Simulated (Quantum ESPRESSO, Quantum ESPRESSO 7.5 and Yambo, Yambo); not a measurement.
# Excitons of AgBr (Bromargyrite) on ever denser meshes

Aim: the absorption spectrum of AgBr (Bromargyrite) with electron-hole interaction, and what each part of the kernel does.

Program: Quantum ESPRESSO 7.5 and Yambo 5.3.0. Level of theory: PBE and many-body steps on it, plane waves. Results are calculated unless marked as measured.

## 1. The structure

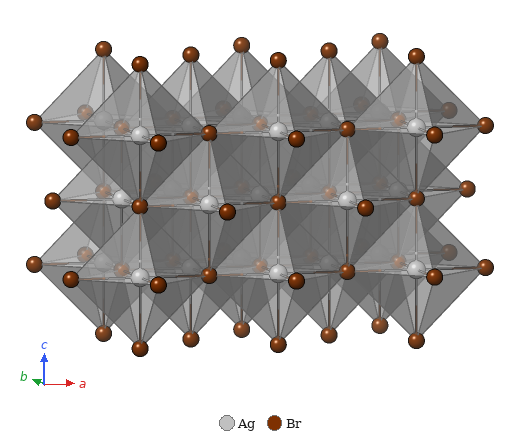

The starting structure, seen slightly off an axis (silver light grey, bromine brown). 2×1×1 cells are drawn. This picture shows the conventional cell, with its axes. Some periodic images of atoms are drawn too.

The cell and positions come from the Crystallography Open Database and are kept as given unless a step says otherwise.

## 2. Empty states on the mesh, 4×4×4 mesh, 127 bands

This step: Quantum ESPRESSO 7.5; DFT, PBE, plane waves, norm-conserving pseudopotentials.

The sums over transitions need many empty states on a uniform mesh; this step solves for them.

File pw.in:

```
&control
  calculation = 'nscf'
  prefix = 'x'
  outdir = 'o'
  pseudo_dir = 'pseudo'
/
&system
  ibrav = 0
  nat = 2
  ntyp = 2
  ecutwfc = 76.0
  nbnd = 127
  force_symmorphic = .true.
/
&electrons
  conv_thr = 1e-9
  electron_maxstep = 80
  diago_full_acc = .true.
  diago_thr_init = 5e-6
/
ATOMIC_SPECIES
  Ag 107.87 Ag.upf
  Br 79.904 Br.upf
CELL_PARAMETERS angstrom
  0.0000000000 2.8872500000 2.8872500000
  2.8872500000 0.0000000000 2.8872500000
  2.8872500000 2.8872500000 0.0000000000
ATOMIC_POSITIONS crystal
  Ag 0.0000000000 0.0000000000 0.0000000000
  Br 0.5000000000 0.5000000000 0.5000000000
K_POINTS automatic
  4 4 4 0 0 0
```

On the command line:

```bash
$ OMP_NUM_THREADS=1 mpirun -n 4 pw.x -nk 4 -in pw.in > pw.out
```

Log:

```text
Program PWSCF v.7.5 starts

     This program is part of the open-source Quantum ESPRESSO suite
     for quantum simulation of materials; please cite
         "P. Giannozzi et al., J. Phys.:Condens. Matter 21 395502 (2009);
         "P. Giannozzi et al., J. Phys.:Condens. Matter 29 465901 (2017);
         "P. Giannozzi et al., J. Chem. Phys. 152 154105 (2020);
     in publications or presentations arising from this work. More details at

     Atomic positions and unit cell read from directory:
     o/x.save/

     Message from routine setup:
[...]
66.0470  66.8333  67.2346  67.8987  68.3265  68.3265  70.0729  70.0729
     [... 4 further rows ...]
    95.2576  95.3623  95.4875  95.4875  96.9236  96.9236  97.4245  97.4245
    98.2238  98.2238  98.8379  99.1181  99.6655 100.1354 101.9181

          k = 0.3536 0.0000 0.0000 (  3615 PWs)   bands (ev):

     [... further k-points ...]

     highest occupied, lowest unoccupied level (ev):     9.3930   10.0695

     XML data file, pseudopotentials, collected wavefunctions

=------------------------------------------------------------------------------=
   JOB DONE.
=------------------------------------------------------------------------------=
```

It took 6.8 s on 4 MPI ranks of Arm Neoverse V2, shared host; peak memory 0.35 GiB; 27 s of CPU time.

Numbers from this step:

```yaml
gap: 0.6765 eV
k_of_the_valence_top: 0, 0, -0.5
k_of_the_conduction_bottom: 0, 0, 0
least_direct_gap: 2.544 eV
k_points_computed: 8
lowest_point_of_the_top_converged_band_above_the_valence_top: 89.1805 eV
```

On this mesh the gap is 0.676 eV.

The density comes from a self-consistent run that is not shown.

## 3. Conversion and set-up

This step: Yambo 5.3.0; conversion and set-up on PBE, plane waves, norm-conserving pseudopotentials.

The states are converted to the many-body program's format and the q mesh is built.

On the command line:

```bash
$ (cd o/x.save; p2y > p2y.log; mv SAVE ../..); yambo > setup.log
```

Log:

```text
 Yambo, version 5.3.0

 [02] CORE Variables Setup
 =========================

  [02.01] Unit cells
  ==================

  Cell kind             :  FCC
  Atoms in the cell     :  Ag  Br
  number of Ag atoms    :  1
  number of Br atoms    :  1

  List of atomic masses
  Mass of Ag    :  107.8700
  Mass of Br    :  79.90400

  List of atomic coordinates    : [cc]
  Ag1       :  0.000000  0.000000  0.000000  order 1
  Br1       :  5.456112  5.456112  5.456112  order 2

  Alat factors          :  5.456112  5.456112  5.456112 [a.u.]
  Direct lattice volume :  324.8477 [a.u.]
[...]
==========================================

 IBZ Q-points                                      :   8
 BZ  Q-points                                      :   64

 K/Q-points units:
 rlu = crystal or reduced units; cc = cartesian coordinates; iku = interal k-units

 Q [1]          [rlu]:  0.000000  0.000000  0.000000
 Q [2]          [rlu]:  0.87369E-17  0.87369E-17  0.25000
 Q [3]          [rlu]: -0.17474E-16 -0.17474E-16 -0.50000
[...]
Q [7]          [rlu]: -0.74416E-17 -0.50000     -0.50000
 Q [8]          [rlu]:  0.250000 -0.500000 -0.250000

  [03.01] X indexes
  =================

   [03.01.01] Sigma indexes
   ========================

 [06] Game Over & Game summary
```

Hardware: 1 MPI rank.

## 4. Screening and self-energy, 4×4×4 mesh, 127 bands, screening to 163.3 eV

Now the one-shot GW correction: screening in the RPA, then the self-energy of the levels asked for.

This step: G0W0 on PBE, plane waves, norm-conserving pseudopotentials.

File gw1.in:

```
HF_and_locXC
gw0
dyson
ppa
em1d
rim_cut
RandQpts= 1000000
RandGvec= 1 RL
EXXRLvcs= 76 Ry
VXCRLvcs= 304 Ry
Chimod= "HARTREE"
% BndsRnXp
 1 | 127 |
%
NGsBlkXp= 12 Ry
% LongDrXp
 1 | 1 | 1 |
%
% GbndRnge
 1 | 127 |
%
DysSolver= "n"
ExtendOut
PPAPntXp= 27.21138 eV
% QPkrange
 3 | 3 | 17 | 20 |
 1 | 1 | 17 | 20 |
%
```

On the command line:

```bash
$ OMP_NUM_THREADS=1 mpirun -n 4 yambo -F gw1.in -J gw1 -C gw1 > gw1.log
```

Log:

```text
 Yambo, version 5.3.0

 [02] CORE Variables Setup
 =========================

  [... cell, symmetries and grids as in the set-up ...]

  [02.05] Energies & Occupations
  ==============================

  [X] === General ===
  [X] Electronic Temperature                        :  0.000000  0.000000 [eV K]
  [X] Bosonic    Temperature                        :  0.000000  0.000000 [eV K]
  [X] Finite Temperature mode                       : no
  [X] El. density                                   :  0.74786E+24 [cm-3]
[...]
QP @ state[ 1 ] b range                          :  17  20
   QP @ state[ 2 ] K range                          :  3  3
   QP @ state[ 2 ] b range                          :  17  20
   GF energies kind                                 : Perdew, Burke & Ernzerhof(X)+Perdew, Burke & Ernzerhof(C)
   GF WF`s kind                                     : Perdew, Burke & Ernzerhof(X)+Perdew, Burke & Ernzerhof(C)
   Xs energies kind                                 : Perdew, Burke & Ernzerhof(X)+Perdew, Burke & Ernzerhof(C)
   Xs WF`s kind                                     : Perdew, Burke & Ernzerhof(X)+Perdew, Burke & Ernzerhof(C)

 [11] Game Over & Game summary
```

Numbers from this step:

```yaml
g0w0_gap_on_the_points_computed: 2.041 eV
starting_gap_on_the_mesh: 0.6765 eV
k_of_the_valence_top: 0, 0, -0.5
k_of_the_conduction_bottom: 0, 0, 0
least_direct_g0w0_gap_on_the_computed_points: 4.431 eV
```

The gap on the mesh goes from 0.68 eV to 2.04 eV, a correction of +1.36 eV.

The gap opens by 1.365 eV; the next steps shift the empty bands rigidly by 1.886 eV, the correction at the start's least direct gap.

## 5. Empty states on the mesh, 4×4×4 mesh, 29 bands

This step: Quantum ESPRESSO 7.5; DFT, PBE, plane waves, norm-conserving pseudopotentials.

Edit pw.in of step 2 so:

```diff
@@ -11,3 +11,3 @@
   ecutwfc = 76.0
-  nbnd = 127
+  nbnd = 29
   force_symmorphic = .true.
```

On the command line:

```bash
$ OMP_NUM_THREADS=1 mpirun -n 4 pw.x -nk 4 -in pw.in > pw.out
```

Log:

```text
[banner, memory and clock lines left out]
Program PWSCF v.7.5 starts

     Atomic positions and unit cell read from directory:
     o/x.save/

     Message from routine setup:
     using ibrav=0 with symmetry is DISCOURAGED, use correct ibrav instead

     G-vector sticks info

     bravais-lattice index     =            0
     lattice parameter (alat)  =       7.7161  a.u.
     unit-cell volume          =     324.8477 (a.u.)^3
     number of atoms/cell      =            2
     number of atomic types    =            2
     number of electrons       =        36.00
[...]
21.1269  21.1269  22.3738  22.3738  26.7093

          k = 0.1768 0.1768-0.1768 (  3647 PWs)   bands (ev):

[...]
20.7693  24.9398  26.6537  26.6537  27.9194

          k =-0.3536-0.3536 0.3536 (  3648 PWs)   bands (ev):

[...]
-44.2127  -5.1505   4.2711   5.3316   5.3316   6.9650   6.9650   7.2981
     9.3930   9.3930  13.1832  15.8818  16.2016  16.2016  21.6083  22.6393
    22.6393  23.8282  25.7873  25.7873  31.1303

          k = 0.3536 0.0000 0.0000 (  3615 PWs)   bands (ev):

     [... further k-points ...]

     highest occupied, lowest unoccupied level (ev):     9.3930   10.0695

     XML data file, pseudopotentials, collected wavefunctions
```

It took 1.6 s on 4 MPI ranks; peak memory 0.06 GiB.

Numbers from this step:

* gap: 0.6765 eV
* k of the valence top: 0, 0, -0.5
* k of the conduction bottom: 0, 0, 0
* least direct gap: 2.544 eV
* k points computed: 8
* lowest point of the top converged band, above the valence top: 17.32 eV

On this mesh the gap is 0.676 eV.

## 6. Conversion and set-up

This step: Yambo 5.3.0; conversion and set-up on PBE, plane waves, norm-conserving pseudopotentials.

On the command line:

```bash
$ (cd o/x.save; p2y > p2y.log; mv SAVE ../..); yambo > setup.log
```

Log:

```text
 Yambo, version 5.3.0

 [02] CORE Variables Setup
 =========================

  [02.01] Unit cells
  ==================

  Cell kind             :  FCC
  Atoms in the cell     :  Ag  Br
  number of Ag atoms    :  1
  number of Br atoms    :  1

  List of atomic masses
  Mass of Ag    :  107.8700
  Mass of Br    :  79.90400

  List of atomic coordinates    : [cc]
  Ag1       :  0.000000  0.000000  0.000000  order 1
  Br1       :  5.456112  5.456112  5.456112  order 2

  Alat factors          :  5.456112  5.456112  5.456112 [a.u.]
  Direct lattice volume :  324.8477 [a.u.]
[...]
==========================================

 IBZ Q-points                                      :   8
 BZ  Q-points                                      :   64

 K/Q-points units:
 rlu = crystal or reduced units; cc = cartesian coordinates; iku = interal k-units

 Q [1]          [rlu]:  0.000000  0.000000  0.000000
 Q [2]          [rlu]:  0.87369E-17  0.87369E-17  0.25000
 Q [3]          [rlu]: -0.17474E-16 -0.17474E-16 -0.50000
[...]
Q [7]          [rlu]: -0.74416E-17 -0.50000     -0.50000
 Q [8]          [rlu]:  0.250000 -0.500000 -0.250000

  [03.01] X indexes
  =================

   [03.01.01] Sigma indexes
   ========================

 [06] Game Over & Game summary
```

(Part 1 of 4 ends here.)

[Paths, hosts, dates, memory and timing lines, banners, echoed tables and standing remarks are left out of the program output.]

[Logs are printed without paths, hosts, clocks, repeated set-up lines and the standing remarks that a program may print on its own settings, such as how far it seeks lower states.]

[Runs of the session that timed out or met a known fault of the program may be left out.]

[Hosts, paths, dates, database ids (printed as entryN), source tags and the programs' standing remarks are cut or masked in the printed files.]
